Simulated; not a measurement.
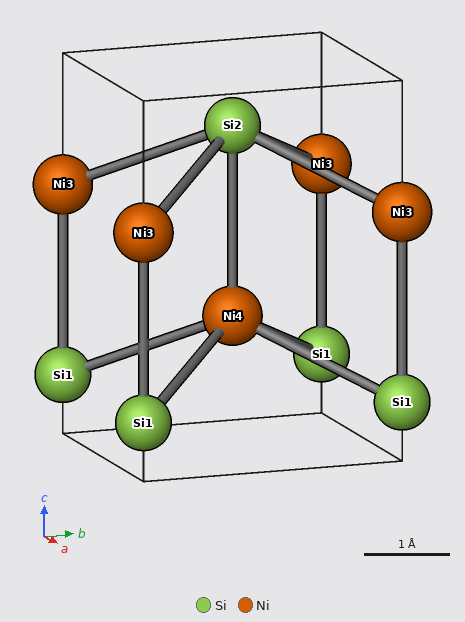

*The structure as given in the input (ball-and-stick view of the cell of the calculation, seen slightly off an axis; atoms are numbered from 1 in the order of the input).*

Run report: NiSi, geometry relaxation (part 1 of 2)

The run: geometry relaxation of NiSi (Pmmn, 4 atoms in the cell). Method and program: DFT r2SCAN, scalar-relativistic, plane waves, PAW, no spin polarisation.

The structure derives from a Materials Project entry. Figures and captions count atoms from 1; the log counts them from 0 in places.

### Input
```yaml
crystal:
  lattice:
    - [2.7767131515, 0.0, 0.0]
    - [0.0, 3.2536642258, 0.0]
    - [0.0, 0.0, 4.6084878567]
  atoms:
    - { symbol: Si, position: [0.0, 0.0, 0.1546364648] }
    - { symbol: Si, position: [0.5, 0.5, 0.8453635352] }
    - { symbol: Ni, position: [0.0, 0.0, 0.6542261747] }
    - { symbol: Ni, position: [0.5, 0.5, 0.3457738253] }
basis:
  ecutwfc: 500
kpoints:
  mp_grid: { grid: [16, 14, 10] }
hamiltonian:
  xc: r2scan
scf:
  occupations: { method: fermi_dirac, width: 0.1 }
output:
  forces: true
  stress: true
  eigenvalues: true
relax:
  adjacent_minimum: "off"
  f_tol: 0.002
  max_steps: 60
  cell: { stress_tol: 0.02, p_target: 17.7 }
```

Hardware: 2 threads of Intel Xeon (Granite Rapids), 64 GiB of memory available, shared host.

Launched with:
```bash
dft run input.yaml --threads 2 --pin off --max-ram 5120MiB --backend cpu --events-out ev --progress --plain --runs-dir out
```

### Output
```
Engine: dft, x86_64-unknown-linux-gnu
Pseudopotentials: kind: paw
Pseudopotential: Si, paw, valence charge 4, recommended cutoff 500 eV (meta_gga), Si.paw
Pseudopotential: Ni, paw, valence charge 18, recommended cutoff 500 eV (meta_gga), Ni.paw
Functional definition: r2SCAN
  parameter k0 = 0.174
  parameter k1 = 0.065
  parameter a1 = 4.9479
  exchange = r2scan_x(k0 = k0, k1 = k1, a1 = a1)
  correlation = r2scan_c
Crystal: 4 atoms, lattice volume = 41.635 Å³
Basis set: ecut = 500 eV, 1053 PW (Γ), exchange–correlation on 96×96×144 points (64 copies of the dense FFT grid, shifted against one another)
Bands: 27, of which v1, the nominal top of the filled ones, is band 22 counted from 1 (21 counted from 0)
Symmetry: 8 space group operations
Space group: Pmmn (ITA 59), of the structure as read, at distance tolerance 3.5e-5 Å
k-points: 432 of 2240
Non-local potential: Si, projectors of the file, l = 0: 2, l = 1: 2, l = 2: 2
Non-local potential: Ni, projectors of the file, l = 0: 3, l = 1: 2, l = 2: 3, l = 3: 1
PAW form: soft (Blöchl's): semilocal exchange-correlation on the pseudo side does not see the compensation charge
PAW frozen core: Si, regenerated for the run's functional (the file was generated under x = pbe(κ = 0.804, μ = 0.2195149727645171), c = pbe(β = 0.06672455060314922))
PAW frozen core: Ni, regenerated for the run's functional (the file was generated under x = pbe(κ = 0.804, μ = 0.2195149727645171), c = pbe(β = 0.06672455060314922))
PAW one-centre angular grid: Si, 302 points (default); XC on 160 Gauss nodes
PAW one-centre angular grid: Ni, 590 points (default); XC on 160 Gauss nodes
Initial density: superposition of atomic densities (neutral atoms: chi_scale 0, normalization atom), corrected by the library's trained network
Initial wavefunctions: pseudopotential atomic-orbital guess
Functional: x = r2scan, c = r2scan; τ floored in thin density (d = 2e-4 eV/Å³)
SCF iter   1: F=—  HF=-12970.092112 eV  |F-HF|=—  |Δ(HF+E_count)|=         —  Δρ=3.42e-2  dr2=4.32e-1  dr2_τ=1.44e-1  ethr=1.77e-3  ⟨swp⟩=5.4  Hψ=49893  notcnv=0
preconditioner: auto → Kerker (q_TF=auto, 2.754 Å⁻¹)  [metal: Δε(μ)=0.004 eV  Ē_g=8.748 eV  σ=0.100 eV  W_gap=0.01  n_scr=16 (ndim 8)  ℏωp=30.5 eV  f_vac=0.000  D(μ)=0.86/eV (n_scr^D=4)]
SCF iter   2: F=—  HF=-12970.228971 eV  |F-HF|=—  |Δ(HF+E_count)|=   1.37e-1  Δρ=2.36e-2  dr2=1.09e-1  dr2_τ=2.40e-3  ethr=9.83e-4  ⟨swp⟩=3.0  Hψ=23431  notcnv=0  defer=42
SCF iter   3: F=—  HF=-12970.204062 eV  |F-HF|=—  |Δ(HF+E_count)|=   2.49e-2  Δρ=8.30e-3  dr2=3.21e-2  dr2_τ=6.74e-5  ethr=2.47e-4  ⟨swp⟩=2.3  Hψ=20356  notcnv=0  defer=42
SCF iter   4: F=—  HF=-12970.199133 eV  |F-HF|=—  |Δ(HF+E_count)|=   4.93e-3  Δρ=2.52e-3  dr2=1.83e-3  dr2_τ=1.80e-5  ethr=7.31e-5  ⟨swp⟩=1.3  Hψ=14347  notcnv=0  defer=37
SCF iter   5: F=—  HF=-12970.199205 eV  |F-HF|=—  |Δ(HF+E_count)|=   7.22e-5  Δρ=1.52e-3  dr2=5.55e-4  dr2_τ=7.28e-6  ethr=4.15e-6  ⟨swp⟩=2.0  Hψ=18711  notcnv=0  defer=37
SCF iter   6: F=—  HF=-12970.199135 eV  |F-HF|=—  |Δ(HF+E_count)|=   7.08e-5  Δρ=4.86e-4  dr2=6.68e-5  dr2_τ=4.18e-7  ethr=1.26e-6  ⟨swp⟩=2.0  Hψ=16961  notcnv=0  defer=37
SCF iter   7: F=—  HF=-12970.199132 eV  |F-HF|=—  |Δ(HF+E_count)|=   2.36e-6  Δρ=1.44e-4  dr2=4.61e-6  dr2_τ=4.38e-8  ethr=1.52e-7  ⟨swp⟩=1.4  Hψ=12593  notcnv=0  defer=37
SCF iter   8: F=—  HF=-12970.199132 eV  |F-HF|=—  |Δ(HF+E_count)|=   3.46e-8  Δρ=1.38e-5  dr2=1.20e-7  dr2_τ=1.46e-9  ethr=1.05e-8  ⟨swp⟩=2.3  Hψ=18914  notcnv=0  defer=37
SCF iter   9: F=-12970.199132 eV  HF=-12970.199132 eV  |F-HF|=6.17e-9  |Δ(HF+E_count)|=   6.49e-9  Δρ=7.81e-6  dr2=2.17e-8  dr2_τ=2.12e-10  ethr=2.27e-10  ⟨swp⟩=5.0  Hψ=45255  notcnv=0
SCF 1 converged in 9 iterations: F = -12970.199132 eV  dr2 = 2.17e-8
  greatest PAW one-centre occupation: 1.001 electrons in one spin orbital (limit 2), on the Ni atom at site 3 (counted from 0), in its partial waves of l = 1
relax step   1: F+E_penalty+E_count = -12970.19913220 eV  Δ(F+E_penalty+E_count) = +0.000e0 eV  max|allowed force component| = 2.227e-2 eV/Å  Δτ_max = 0.0000 Å  P = +17.821 GPa  Ω = 41.635 Å³  (9 SCF iters, dr2 threshold 1.00e-7 eV, accepted)
Crystal: 4 atoms, lattice volume = 41.661 Å³
Initial density: handed on by an earlier stage of this run
Initial wavefunctions: those handed on with the density
iter 1 solved again at ethr=4.65e-8 eV; its pass at ethr=3.10e-3 eV (dr2=2.05e-5 eV) is discarded
SCF iter   1: F=—  HF=-12970.202040 eV  |F-HF|=—  |Δ(HF+E_count)|=         —  Δρ=1.89e-4  dr2=2.11e-5  dr2_τ=8.41e-5  ethr=4.65e-8  ⟨swp⟩=2.0  Hψ=55503  notcnv=0
preconditioner: auto → Kerker (q_TF=auto, 2.753 Å⁻¹)  [metal: Δε(μ)=0.011 eV  Ē_g=8.615 eV  σ=0.100 eV  W_gap=0.03  n_scr=16 (ndim 8)  ℏωp=30.4 eV  f_vac=0.000  D(μ)=0.86/eV (n_scr^D=4)]
SCF iter   2: F=—  HF=-12970.202110 eV  |F-HF|=—  |Δ(HF+E_count)|=   7.07e-5  Δρ=9.98e-5  dr2=3.71e-6  dr2_τ=8.69e-8  ethr=4.65e-8  ⟨swp⟩=2.0  Hψ=21173  notcnv=0
SCF iter   3: F=—  HF=-12970.202111 eV  |F-HF|=—  |Δ(HF+E_count)|=   1.26e-7  Δρ=6.76e-5  dr2=2.05e-6  dr2_τ=1.60e-8  ethr=8.44e-9  ⟨swp⟩=2.2  Hψ=17534  notcnv=0
SCF iter   4: F=—  HF=-12970.202110 eV  |F-HF|=—  |Δ(HF+E_count)|=   1.34e-7  Δρ=5.38e-5  dr2=7.01e-7  dr2_τ=5.51e-9  ethr=4.67e-9  ⟨swp⟩=2.0  Hψ=15965  notcnv=0
SCF iter   5: F=-12970.202110 eV  HF=-12970.202110 eV  |F-HF|=5.40e-8  |Δ(HF+E_count)|=   9.93e-8  Δρ=2.26e-5  dr2=1.20e-7  dr2_τ=6.69e-10  ethr=9.09e-10  ⟨swp⟩=5.3  Hψ=52846  notcnv=0
SCF 2 converged in 5 iterations: F = -12970.202110 eV  dr2 = 1.20e-7
relax step   2: F+E_penalty+E_count = -12970.20211031 eV  Δ(F+E_penalty+E_count) = -2.978e-3 eV  max|allowed force component| = 8.838e-3 eV/Å  Δτ_max = 0.0008 Å  P = +17.733 GPa  Ω = 41.661 Å³  energy of the carried Pulay correction = -1.779e-5 eV  (5 SCF iters, dr2 threshold 4.00e-7 eV, accepted)
Crystal: 4 atoms, lattice volume = 41.685 Å³
Basis set: ecut = 500 eV, 1057 PW (Γ), exchange–correlation on 96×96×144 points (64 copies of the dense FFT grid, shifted against one another)
iter 1 solved again at ethr=7.94e-8 eV; its pass at ethr=3.10e-3 eV (dr2=3.49e-5 eV) is discarded
SCF iter   1: F=—  HF=-12970.204689 eV  |F-HF|=—  |Δ(HF+E_count)|=         —  Δρ=2.93e-4  dr2=3.58e-5  dr2_τ=1.35e-4  ethr=7.94e-8  ⟨swp⟩=3.1  Hψ=61082  notcnv=0
preconditioner: auto → Kerker (q_TF=auto, 2.753 Å⁻¹)  [metal: Δε(μ)=0.004 eV  Ē_g=8.615 eV  σ=0.100 eV  W_gap=0.01  n_scr=16 (ndim 8)  ℏωp=30.4 eV  f_vac=0.000  D(μ)=0.86/eV (n_scr^D=4)]
SCF iter   2: F=—  HF=-12970.204823 eV  |F-HF|=—  |Δ(HF+E_count)|=   1.34e-4  Δρ=1.61e-4  dr2=7.97e-6  dr2_τ=1.63e-7  ethr=7.94e-8  ⟨swp⟩=2.0  Hψ=21143  notcnv=0
SCF iter   3: F=—  HF=-12970.204824 eV  |F-HF|=—  |Δ(HF+E_count)|=   7.94e-7  Δρ=1.35e-4  dr2=6.18e-6  dr2_τ=4.43e-8  ethr=1.81e-8  ⟨swp⟩=2.0  Hψ=16684  notcnv=0
SCF iter   4: F=—  HF=-12970.204823 eV  |F-HF|=—  |Δ(HF+E_count)|=   5.58e-7  Δρ=7.79e-5  dr2=1.50e-6  dr2_τ=1.20e-8  ethr=1.40e-8  ⟨swp⟩=2.0  Hψ=15988  notcnv=0
SCF iter   5: F=—  HF=-12970.204823 eV  |F-HF|=—  |Δ(HF+E_count)|=   2.05e-7  Δρ=3.11e-5  dr2=2.40e-7  dr2_τ=2.04e-9  ethr=3.40e-9  ⟨swp⟩=2.4  Hψ=16819  notcnv=0
SCF iter   6: F=-12970.204823 eV  HF=-12970.204823 eV  |F-HF|=1.86e-9  |Δ(HF+E_count)|=   1.59e-8  Δρ=5.83e-6  dr2=1.27e-8  dr2_τ=1.03e-10  ethr=4.48e-10  ⟨swp⟩=4.4  Hψ=42483  notcnv=0
SCF 3 converged in 6 iterations: F = -12970.204823 eV  dr2 = 1.27e-8
relax step   3: F+E_penalty+E_count = -12970.20482325 eV  Δ(F+E_penalty+E_count) = -2.713e-3 eV  max|allowed force component| = 5.436e-3 eV/Å  Δτ_max = 0.0006 Å  P = +17.701 GPa  Ω = 41.685 Å³  energy of the carried Pulay correction = -3.423e-5 eV  (6 SCF iters, dr2 threshold 1.97e-7 eV, accepted)
Crystal: 4 atoms, lattice volume = 41.711 Å³
iter 1 solved again at ethr=5.00e-8 eV; its pass at ethr=3.10e-3 eV (dr2=2.20e-5 eV) is discarded
SCF iter   1: F=—  HF=-12970.207544 eV  |F-HF|=—  |Δ(HF+E_count)|=         —  Δρ=2.79e-4  dr2=1.96e-5  dr2_τ=1.06e-4  ethr=5.00e-8  ⟨swp⟩=3.3  Hψ=63837  notcnv=0
preconditioner: auto → Kerker (q_TF=auto, 2.753 Å⁻¹)  [metal: Δε(μ)=0.006 eV  Ē_g=8.607 eV  σ=0.100 eV  W_gap=0.01  n_scr=16 (ndim 8)  ℏωp=30.4 eV  f_vac=0.000  D(μ)=0.86/eV (n_scr^D=2)]
SCF iter   2: F=—  HF=-12970.207663 eV  |F-HF|=—  |Δ(HF+E_count)|=   1.19e-4  Δρ=2.17e-4  dr2=9.05e-6  dr2_τ=1.57e-7  ethr=4.46e-8  ⟨swp⟩=2.0  Hψ=21226  notcnv=0
SCF iter   3: F=—  HF=-12970.207657 eV  |F-HF|=—  |Δ(HF+E_count)|=   6.38e-6  Δρ=1.14e-4  dr2=2.72e-6  dr2_τ=5.34e-8  ethr=2.06e-8  ⟨swp⟩=2.0  Hψ=16368  notcnv=0
SCF iter   4: F=—  HF=-12970.207656 eV  |F-HF|=—  |Δ(HF+E_count)|=   1.52e-7  Δρ=4.10e-5  dr2=4.14e-7  dr2_τ=1.50e-8  ethr=6.18e-9  ⟨swp⟩=2.1  Hψ=18540  notcnv=0
SCF iter   5: F=—  HF=-12970.207656 eV  |F-HF|=—  |Δ(HF+E_count)|=   8.50e-8  Δρ=1.58e-5  dr2=8.58e-8  dr2_τ=6.53e-10  ethr=9.40e-10  ⟨swp⟩=2.0  Hψ=18329  notcnv=0
SCF iter   6: F=—  HF=-12970.207656 eV  |F-HF|=—  |Δ(HF+E_count)|=   2.61e-9  Δρ=5.40e-6  dr2=9.98e-9  dr2_τ=3.55e-11  ethr=1.95e-10  ⟨swp⟩=2.7  Hψ=18022  notcnv=0
SCF iter   7: F=-12970.207656 eV  HF=-12970.207656 eV  |F-HF|=1.22e-9  |Δ(HF+E_count)|=   1.18e-9  Δρ=2.74e-6  dr2=2.10e-9  dr2_τ=7.74e-12  ethr=1.59e-11  ⟨swp⟩=4.0  Hψ=42032  notcnv=0
SCF 4 converged in 7 iterations: F = -12970.207656 eV  dr2 = 2.10e-9
relax step   4: F+E_penalty+E_count = -12970.20765647 eV  Δ(F+E_penalty+E_count) = -2.833e-3 eV  max|allowed force component| = 5.346e-3 eV/Å  Δτ_max = 0.0006 Å  P = +17.549 GPa  Ω = 41.711 Å³  energy of the carried Pulay correction = -5.208e-5 eV  (7 SCF iters, dr2 threshold 7.00e-9 eV, accepted)
Crystal: 4 atoms, lattice volume = 41.689 Å³
iter 1 solved again at ethr=1.60e-8 eV; its pass at ethr=3.10e-3 eV (dr2=7.04e-6 eV) is discarded
SCF iter   1: F=—  HF=-12970.205264 eV  |F-HF|=—  |Δ(HF+E_count)|=         —  Δρ=1.49e-4  dr2=5.90e-6  dr2_τ=1.61e-5  ethr=1.60e-8  ⟨swp⟩=2.0  Hψ=55493  notcnv=0
preconditioner: auto → Kerker (q_TF=auto, 2.753 Å⁻¹)  [metal: Δε(μ)=0.004 eV  Ē_g=8.613 eV  σ=0.100 eV  W_gap=0.01  n_scr=16 (ndim 8)  ℏωp=30.4 eV  f_vac=0.000  D(μ)=0.86/eV (n_scr^D=2)]
SCF iter   2: F=—  HF=-12970.205281 eV  |F-HF|=—  |Δ(HF+E_count)|=   1.65e-5  Δρ=1.29e-4  dr2=3.65e-6  dr2_τ=4.49e-8  ethr=1.34e-8  ⟨swp⟩=2.0  Hψ=21207  notcnv=0
SCF iter   3: F=—  HF=-12970.205280 eV  |F-HF|=—  |Δ(HF+E_count)|=   5.78e-7  Δρ=3.89e-5  dr2=4.00e-7  dr2_τ=6.95e-9  ethr=8.31e-9  ⟨swp⟩=2.0  Hψ=15810  notcnv=0
SCF iter   4: F=-12970.205280 eV  HF=-12970.205280 eV  |F-HF|=8.11e-9  |Δ(HF+E_count)|=   4.41e-8  Δρ=1.20e-5  dr2=5.25e-8  dr2_τ=1.86e-9  ethr=2.66e-10  ⟨swp⟩=5.5  Hψ=49928  notcnv=0
SCF 5 converged in 4 iterations: F = -12970.205280 eV  dr2 = 5.25e-8
relax step   5: F+E_penalty+E_count = -12970.20528043 eV  Δ(F+E_penalty+E_count) = +2.376e-3 eV  max|allowed force component| = 4.225e-4 eV/Å  Δτ_max = 0.0003 Å  P = +17.701 GPa  Ω = 41.689 Å³  energy of the carried Pulay correction = -3.701e-5 eV  (4 SCF iters, dr2 threshold 1.17e-7 eV, accepted)
Initial wavefunctions: pseudopotential atomic-orbital guess (no wavefunctions were taken with the density)
iter 1 solved again at ethr=3.04e-7 eV; its pass at ethr=3.10e-3 eV (dr2=1.34e-4 eV) is discarded
SCF iter   1: F=—  HF=-12970.205309 eV  |F-HF|=—  |Δ(HF+E_count)|=         —  Δρ=4.94e-5  dr2=8.08e-8  dr2_τ=3.51e-8  ethr=3.04e-7  ⟨swp⟩=3.0  Hψ=81021  notcnv=0
eigensolver tolerance schedule: the retry pair's looser diagonalisation over-reported the residual by 1654.30 of it (diagonalisation noise at 0.19 of the residual, at the tolerance the schedule requests for it); recorded, not acted on — ethr = c·dr2/N_el stays at c = 1.0e-1
SCF iter   2: F=—  HF=-12970.205313 eV  |F-HF|=—  |Δ(HF+E_count)|=   4.41e-6  Δρ=2.58e-5  dr2=3.50e-8  dr2_τ=3.89e-8  ethr=1.84e-10  ⟨swp⟩=2.8  Hψ=22044  notcnv=0
SCF iter   3: F=—  HF=-12970.205315 eV  |F-HF|=—  |Δ(HF+E_count)|=   1.31e-6  Δρ=8.54e-6  dr2=1.66e-8  dr2_τ=7.41e-10  ethr=7.95e-11  ⟨swp⟩=2.0  Hψ=17698  notcnv=0
SCF iter   4: F=—  HF=-12970.205315 eV  |F-HF|=—  |Δ(HF+E_count)|=   4.72e-9  Δρ=2.76e-6  dr2=8.59e-10  dr2_τ=3.85e-10  ethr=3.77e-11  ⟨swp⟩=2.1  Hψ=15241  notcnv=0
SCF iter   5: F=—  HF=-12970.205315 eV  |F-HF|=—  |Δ(HF+E_count)|=   1.27e-8  Δρ=2.87e-6  dr2=2.36e-9  dr2_τ=1.13e-11  ethr=1.95e-12  ⟨swp⟩=2.0  Hψ=20290  notcnv=0
SCF iter   6: F=—  HF=-12970.205315 eV  |F-HF|=—  |Δ(HF+E_count)|=  2.26e-10  Δρ=3.40e-7  dr2=2.29e-11  dr2_τ=1.09e-12  ethr=1.95e-12  ⟨swp⟩=2.2  Hψ=18114  notcnv=0
SCF iter   7: F=-12970.205315 eV  HF=-12970.205315 eV  |F-HF|=3.64e-12  |Δ(HF+E_count)|=  3.64e-11  Δρ=5.15e-8  dr2=6.79e-13  dr2_τ=8.90e-14  ethr=1.00e-12  ⟨swp⟩=5.9  Hψ=55766  notcnv=0
SCF 6 converged in 7 iterations: F = -12970.205315 eV  dr2 = 6.79e-13
relax step   6: F+E_penalty+E_count = -12970.20531467 eV  Δ(F+E_penalty+E_count) = -3.424e-5 eV  max|allowed force component| = 5.324e-4 eV/Å  Δτ_max = 0.0000 Å  P = +17.702 GPa  Ω = 41.689 Å³  stress off target by 8.99e-3 GPa  SCF on the basis re-selected at this cell (its energy is not comparable with the rows above)  (7 SCF iters)
```

The r2SCAN cell relaxation behind this (4 atoms in its input) took 86 s on 2 threads of Intel Xeon 6975P-C (Granite Rapids). The machine was shared, and the program was a development build.
